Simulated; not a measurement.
**C3H3NiO3P: one molecule under many settings**

Aim: run C3H3NiO3P under a spread of inputs, and see what each costs and gives.

Method: the settings change from run to run; program: unnamed code, Gaussian basis.

## 1. The molecule

The structure was relaxed beforehand with PBE0-D4 in a triple-zeta def2 set.

SMILES `[O+]#[C][Ni-4]([PH3+])([C]#[O+])[C]#[O+]`, 11 atoms, charge 0, spin multiplicity 1.

Atoms are counted from 1 here; the program's logs count them from 0.

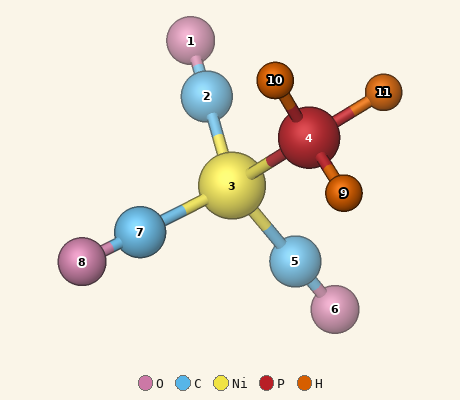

The structure; oxygen pink, carbon blue, nickel yellow, phosphorus red, hydrogen orange; atoms are numbered from 1 in the order of the file.

Geometry (Å):

```mol
C3H3NiO3P
  3D, bonds by distance, orders not assigned

 11 10  0  0  0  0  0  0  0  0999 V2000
    1.4568   -0.2169    2.8133 O   0  0
    0.7689   -0.0715    1.9210 C   0  0
   -0.3288    0.1628    0.5122 Ni  0  0
    0.8243   -0.4077   -1.2844 P   0  0
   -0.8002    1.8877    0.2948 C   0  0
   -1.1015    2.9752    0.1637 O   0  0
   -1.7590   -0.9304    0.5733 C   0  0
   -2.6631   -1.6170    0.6177 O   0  0
    0.2705   -0.2557   -2.5757 H   0  0
    1.2700   -1.7369   -1.4628 H   0  0
    2.0620    0.2104   -1.5732 H   0  0
  1  2  8  0
  2  3  8  0
  3  4  8  0
  3  5  8  0
  5  6  8  0
  3  7  8  0
  7  8  8  0
  4  9  8  0
  4 10  8  0
  4 11  8  0
M  END
```

## 2. B3LYP/aug-pcseg-2

Set apart from the defaults: density fitting with def2-universal-jkfit, D3(BJ) with three-body dispersion, the search for lower states set to off.

in.yaml reads:

```yaml
crystal:
  periodic: [false, false, false]
  atoms:
    - {symbol: O, position_ang: [1.456829, -0.216948, 2.813349]}
    - {symbol: C, position_ang: [0.768852, -0.071472, 1.921021]}
    - {symbol: Ni, position_ang: [-0.328757, 0.162817, 0.512168]}
    - {symbol: P, position_ang: [0.824310, -0.407678, -1.284378]}
    - {symbol: C, position_ang: [-0.800154, 1.887663, 0.294847]}
    - {symbol: O, position_ang: [-1.101513, 2.975178, 0.163654]}
    - {symbol: C, position_ang: [-1.759009, -0.930401, 0.573340]}
    - {symbol: O, position_ang: [-2.663085, -1.616982, 0.617749]}
    - {symbol: H, position_ang: [0.270527, -0.255663, -2.575701]}
    - {symbol: H, position_ang: [1.269999, -1.736905, -1.462804]}
    - {symbol: H, position_ang: [2.061992, 0.210392, -1.573246]}
basis:
  gaussian: {orbitals: aug-pcseg-2, fitting: {mean_field: def2-universal-jkfit}}
hamiltonian: {xc: {name: B3LYP}, dispersion: d3bjatm}
scf: {lower_state_search: off}
```

On the command line:

```sh
> dft run in.yaml --threads 2 --pin off --events-out ev --progress --plain --max-ram 20480MiB --backend cuda --devices 0, --max-vram 18GiB
```

The log of the run:

```text
Functional definition: B3LYP
  name "B3LYP"
  cite "Stephens, Devlin, Chabalowski & Frisch, J. Phys. Chem. 98, 11623 (1994) doi:10.1021/j100096a001"
  cite "Becke, Phys. Rev. A 38, 3098 (1988) doi:10.1103/PhysRevA.38.3098"
  cite "Lee, Yang & Parr, Phys. Rev. B 37, 785 (1988) doi:10.1103/PhysRevB.37.785"
  cite "Vosko, Wilk & Nusair, Can. J. Phys. 58, 1200 (1980) doi:10.1139/p80-159"
  parameter a0 = 0.2
  parameter ax = 0.72
  parameter ac = 0.81
  exchange = (1 - a0 - ax)*slater_x + ax*b88_x + a0*exact_x
  correlation = (1 - ac)*vwn_rpa_c + ac*lyp_c
these checks for a lower state are left out or cut short: stability, starts, cluster_reference, orbital_swaps, neighbouring_geometries, increment
902 factors; integrals over basis functions are off by at most 1.2e0 eV
mean field evaluation 1: about -59629.0394 eV, gradient 9.9e1 eV
mean field evaluation 2: about -59018.2787 eV, gradient 5.1e2 eV
mean field evaluation 4: about -59637.3446 eV, gradient 6.6e1 eV
mean field evaluation 8: about -59639.2236 eV, gradient 5.6e1 eV
mean field evaluation 16: about -59642.3838 eV, gradient 7.1e-6 eV
mean field -59642.38376246 eV, -2191.8171762108 hartree, gradient 7.1e-6 eV, S^2 0.000000; 0 other end points of the search recorded, 0 dependent functions left out
reference -59642.38416559 eV, -2191.8171910255 hartree; 44, 44 occupied and 432, 432 virtual orbitals, 902 factors
Total energy: -59642.99982993 eV, -2191.8398162725 hartree
Checks for a lower state left out: stability, starts, cluster_reference, orbital_swaps, neighbouring_geometries, increment
```

It took 3.2 s on 1 × H100 (card shared with other runs) with 2 threads, shared host; peak host memory 0.97 GiB.

## 3. wB97X-V/cc-pVTZ-DK

Options: charge +1, multiplicity 2, coordinates scaled by 1.05, a grid of angular degree 11.

in.yaml reads:

```yaml
crystal:
  periodic: [false, false, false]
  atoms:
    - {symbol: O, position_ang: [1.529671, -0.227795, 2.954016]}
    - {symbol: C, position_ang: [0.807295, -0.075046, 2.017072]}
    - {symbol: Ni, position_ang: [-0.345195, 0.170957, 0.537777]}
    - {symbol: P, position_ang: [0.865525, -0.428062, -1.348597]}
    - {symbol: C, position_ang: [-0.840161, 1.982047, 0.309590]}
    - {symbol: O, position_ang: [-1.156588, 3.123937, 0.171837]}
    - {symbol: C, position_ang: [-1.846960, -0.976922, 0.602007]}
    - {symbol: O, position_ang: [-2.796240, -1.697832, 0.648637]}
    - {symbol: H, position_ang: [0.284053, -0.268446, -2.704486]}
    - {symbol: H, position_ang: [1.333499, -1.823750, -1.535944]}
    - {symbol: H, position_ang: [2.165091, 0.220912, -1.651908]}
basis:
  gaussian: {orbitals: cc-pVTZ-DK, final_grid: {core_spheres: 5, valence_spheres: 4, degree: 11}}
total_charge: 1
magnetization: {spin_polarized: true, initial_magnetization: 1}
hamiltonian: {xc: {name: wB97X-V}}
```

On the command line:

```sh
> dft run in.yaml --threads 2 --pin off --events-out ev --progress --plain --max-ram 20480MiB --backend cpu
```

The log of the run, shortened:

```text
Functional definition: wB97X-V
  name "wB97X-V"
  cite "Mardirossian & Head-Gordon, Phys. Chem. Chem. Phys. 16, 9904 (2014) doi:10.1039/C3CP54374A"
  cite "Becke, J. Chem. Phys. 107, 8554 (1997) doi:10.1063/1.475007"
  cite "Vydrov & Van Voorhis, J. Chem. Phys. 133, 244103 (2010) doi:10.1063/1.3521275"
[...]
      + integral(e_c_pw_opposite_spin*poly(b97_u_opposite, cos0, cos1)) + vv10(b, c)
2004 factors; their error is unknown
372 factors; integrals over basis functions are off by at most 1.4e-5 eV
[...]
mean field -59984.85001257 eV, -2204.4025787702 hartree, gradient 7.8e-6 eV, S^2 0.760560; 6 other end points of the search recorded, 0 dependent functions left out
reference -59984.85001117 eV, -2204.4025787189 hartree; 44, 43 occupied and 280, 281 virtual orbitals, 2004 factors
Total energy: -59984.85001117 eV, -2204.4025787189 hartree
Relativity: scalar
```

Wall time 3.5 min (2 threads, shared host); peak memory 2.8 GiB.

⟨S²⟩ 0.761.

## 4. PBE0/aug-cc-pVDZ

Set apart from the defaults: charge -1, multiplicity 2, atoms shaken by 0.15 Å, a grid of angular degree 11, a point charge of 0.50 e beside it, D4 dispersion, high accuracy.

in.yaml reads:

```yaml
crystal:
  periodic: [false, false, false]
  atoms:
    - {symbol: O, position_ang: [1.455269, -0.244788, 2.696676]}
    - {symbol: C, position_ang: [0.619868, 0.009127, 1.875349]}
    - {symbol: Ni, position_ang: [-0.177920, 0.105580, 0.590308]}
    - {symbol: P, position_ang: [0.923594, -0.146522, -1.097177]}
    - {symbol: C, position_ang: [-0.735270, 1.908495, 0.193922]}
    - {symbol: O, position_ang: [-1.060519, 3.115569, 0.102386]}
    - {symbol: C, position_ang: [-1.732166, -0.830448, 0.613990]}
    - {symbol: O, position_ang: [-2.559602, -1.507325, 0.601642]}
    - {symbol: H, position_ang: [0.244243, -0.239651, -2.503072]}
    - {symbol: H, position_ang: [1.333141, -1.538372, -1.184611]}
    - {symbol: H, position_ang: [2.135381, 0.373387, -1.842847]}
basis:
  gaussian: {orbitals: aug-cc-pVDZ, final_grid: {core_spheres: 5, valence_spheres: 4, degree: 11}, point_charges: [{charge: 0.50, position_ang: [5.579, -0.152, -0.854]}]}
total_charge: -1
magnetization: {spin_polarized: true, initial_magnetization: 1}
hamiltonian: {xc: {name: PBE0}, dispersion: d4}
accuracy: high
output: {forces: true}
```

Launched as before.

The log of the run, shortened:

```text
Functional definition: PBE0
  name "PBE0"
  cite "Adamo & Barone, J. Chem. Phys. 110, 6158 (1999) doi:10.1063/1.478522"
  cite "Perdew, Burke & Ernzerhof, Phys. Rev. Lett. 77, 3865 (1996) doi:10.1103/PhysRevLett.77.3865"
  parent pbe
[...]
4845 factors; integrals over basis functions are off by at most 4.1e-9 eV
[...]
mean field -59615.87961717 eV, -2190.8431668364 hartree, gradient 4.0e-8 eV, S^2 0.750692; 7 other end points of the search recorded, 0 dependent functions left out
[...]
reference -59615.87962256 eV, -2190.8431670347 hartree; 45, 44 occupied and 206, 207 virtual orbitals, 4845 factors
Total energy: -59616.21115224 eV, -2190.8553505256 hartree
Atom 0 at     1.455269    -0.244788     2.696676 Å, force    -2.667653     0.938896    -1.754541 eV/Å
Atom 1 at     0.619868     0.009127     1.875349 Å, force     8.559028    -2.162646     9.637292 eV/Å
Atom 2 at    -0.177920     0.105580     0.590308 Å, force    -7.049782     3.650928    -5.311078 eV/Å
Atom 3 at     0.923594    -0.146522    -1.097177 Å, force     1.859019    -1.650435    -5.362747 eV/Å
Atom 4 at    -0.735270     1.908495     0.193922 Å, force    -2.282140     7.665941    -0.033422 eV/Å
Atom 5 at    -1.060519     3.115569     0.102386 Å, force     2.198457    -8.080819     0.389473 eV/Å
Atom 6 at    -1.732166    -0.830448     0.613990 Å, force     8.605883     6.174986    -0.677600 eV/Å
Atom 7 at    -2.559602    -1.507325     0.601642 Å, force    -8.792929    -6.859020     0.168061 eV/Å
Atom 8 at     0.244243    -0.239651    -2.503072 Å, force     0.410207     0.154786     1.712552 eV/Å
Atom 9 at     1.333141    -1.538372    -1.184611 Å, force     0.024432     0.401406    -0.071953 eV/Å
Atom 10 at     2.135381     0.373387    -1.842847 Å, force    -0.438493    -0.339126     1.398562 eV/Å
Dipole moment:    -3.326042    -0.333060     0.979000 e Å
```

It took 2.3 min on 2 threads, shared host; peak memory 3 GiB.

Largest force 13.069 eV/Å, ⟨S²⟩ 0.751.

## 5. CAM-B3LYP/def2-TZVP

Options: charge -1, multiplicity 2, restricted open-shell orbitals.

in.yaml reads:

```yaml
crystal:
  periodic: [false, false, false]
  atoms:
    - {symbol: O, position_ang: [1.456829, -0.216948, 2.813349]}
    - {symbol: C, position_ang: [0.768852, -0.071472, 1.921021]}
    - {symbol: Ni, position_ang: [-0.328757, 0.162817, 0.512168]}
    - {symbol: P, position_ang: [0.824310, -0.407678, -1.284378]}
    - {symbol: C, position_ang: [-0.800154, 1.887663, 0.294847]}
    - {symbol: O, position_ang: [-1.101513, 2.975178, 0.163654]}
    - {symbol: C, position_ang: [-1.759009, -0.930401, 0.573340]}
    - {symbol: O, position_ang: [-2.663085, -1.616982, 0.617749]}
    - {symbol: H, position_ang: [0.270527, -0.255663, -2.575701]}
    - {symbol: H, position_ang: [1.269999, -1.736905, -1.462804]}
    - {symbol: H, position_ang: [2.061992, 0.210392, -1.573246]}
basis:
  gaussian: {orbitals: def2-TZVP}
total_charge: -1
magnetization: {spin_polarized: false, initial_magnetization: 1}
hamiltonian: {xc: {name: CAM-B3LYP}}
output: {forces: true}
```

Same command.

The log of the run, shortened:

```text
Functional definition: CAM-B3LYP
  name "CAM-B3LYP"
  cite "Yanai, Tew & Handy, Chem. Phys. Lett. 393, 51 (2004) doi:10.1016/j.cplett.2004.06.011"
  cite "Iikura, Tsuneda, Yanai & Hirao, J. Chem. Phys. 115, 3540 (2001) doi:10.1063/1.1383587"
  cite "Becke, Phys. Rev. A 38, 3098 (1988) doi:10.1103/PhysRevA.38.3098"
  cite "Lee, Yang & Parr, Phys. Rev. B 37, 785 (1988) doi:10.1103/PhysRevB.37.785"
  cite "Vosko, Wilk & Nusair, Can. J. Phys. 58, 1200 (1980) doi:10.1139/p80-159"
[...]
  # Exact exchange under (alpha + beta erf(omega r))/r, Becke's under what is left of 1/r.
[...]
1919 factors; their error is unknown
393 factors; integrals over basis functions are off by at most 1.4e-5 eV
[...]
mean field -59637.72425187 eV, -2191.6459423550 hartree, gradient 3.6e-6 eV, S^2 0.750000; 6 other end points of the search recorded, 0 dependent functions left out
[...]
Atom 1 at     0.768852    -0.071472     1.921021 Å, force    -0.861929     0.092235    -2.041042 eV/Å
Atom 2 at    -0.328757     0.162817     0.512168 Å, force    -0.985971     0.487751     1.539666 eV/Å
Atom 3 at     0.824310    -0.407678    -1.284378 Å, force     0.071123    -0.035042    -0.111548 eV/Å
Atom 4 at    -0.800154     1.887663     0.294847 Å, force     0.841674    -2.033078    -0.279048 eV/Å
Atom 5 at    -1.101513     2.975178     0.163654 Å, force    -0.754463     2.160074     0.034195 eV/Å
Atom 6 at    -1.759009    -0.930401     0.573340 Å, force     1.881475     1.021183    -0.579789 eV/Å
Atom 7 at    -2.663085    -1.616982     0.617749 Å, force    -1.903475    -1.216359     0.367546 eV/Å
Atom 8 at     0.270527    -0.255663    -2.575701 Å, force     0.036420    -0.039238    -0.425127 eV/Å
Atom 9 at     1.269999    -1.736905    -1.462804 Å, force     0.206629    -0.290097    -0.233949 eV/Å
Atom 10 at     2.061992     0.210392    -1.573246 Å, force     0.341454     0.040324    -0.253075 eV/Å
Dipole moment:     0.135460    -0.066969    -0.210651 e Å
```

Wall time 79 s (2 threads, shared host); peak memory 1.9 GiB.

Largest force 2.289 eV/Å.

[end of part 1 of 2]

Hardware for the timed runs behind this: 2 threads (processor not recorded), plus one NVIDIA H100 GPU for one of the runs. Some GPUs were shared, and the program was a development build.
